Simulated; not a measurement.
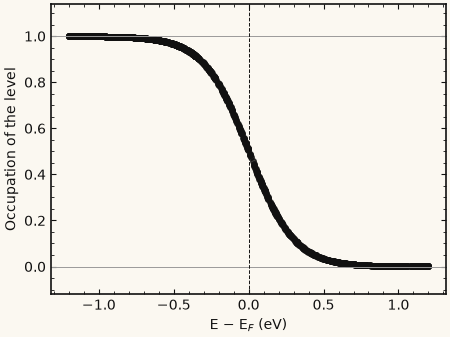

Occupations of the one-electron levels of the k mesh against their energy, from a run on FeNi, space group Cmmm, 2 atoms in the cell, with the program.

### Name the smearing function and its width.

Fermi-Dirac smearing with a width of 0.15 eV. The occupations stay between 0 and 1 and have long exponential tails; the slope at the Fermi level is 1/(4 × width).

The run behind this (2 atoms in its input) took 15 s on one thread of Arm Neoverse V2. The host was shared with other jobs. The program was a development build.
